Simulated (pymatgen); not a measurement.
# Ba₂CuHgO₄ seen with X-rays and with neutrons

Ba₂CuHgO₄ (space group P4/mmm, No. 123), a = 3.934 Å and c = 9.828 Å (computed by DFT). The two patterns below are simulations from the same structure, for Cu Kα radiation (1.5418 Å) and neutrons of 1.5402 Å (without magnetic scattering). The axis Q = 4π sin θ/λ doesn’t depend on the wavelength, so lines of the same planes stand at the same place.

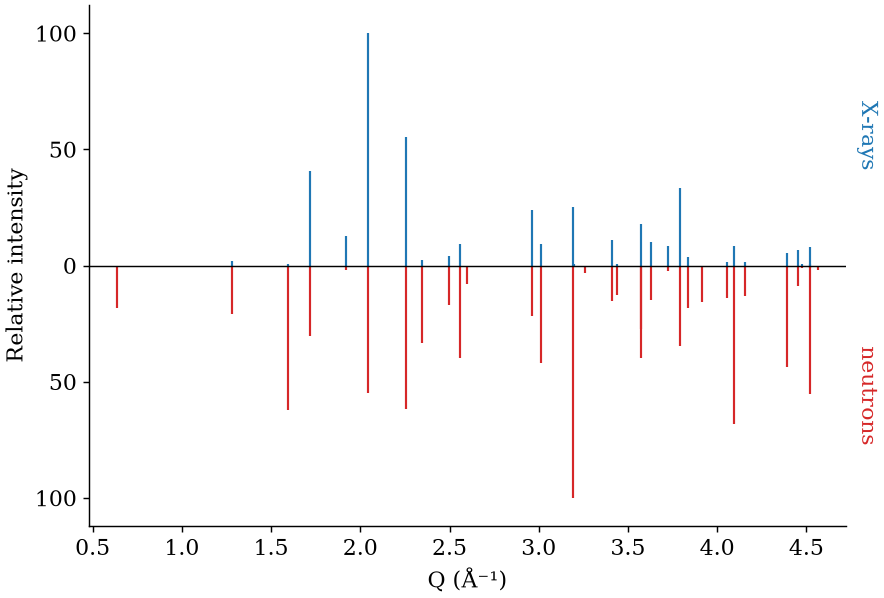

In the range that both cover, (102) (d = 3.071 Å) is the strongest line with X-rays and (200) (d = 1.967 Å) with neutrons. (200) goes from 25 % with X-rays to 100 % with neutrons. (102) goes from 100 % with X-rays to 55 % with neutrons. X-rays scatter from electrons, so Hg with 80 of them outweighs O with 8, and the atoms' scattering falls off towards high Q. Neutrons scatter from nuclei, without such a fall-off, and with scattering lengths that have nothing to do with the number of electrons: 12.7 fm for Hg, 5.1 fm for Ba, 7.7 fm for Cu and 5.8 fm for O. Both patterns are scaled to their strongest line in the range shown; lines under about 0.5 % are missing.

Run times and hardware (pymatgen, Ba2CuHgO4), all on 1 thread of Arm Neoverse V2, shared host:

| run | wall time |
| --- | --- |
| X-ray powder pattern | 1.4 s |
| neutron powder pattern | 1.4 s |
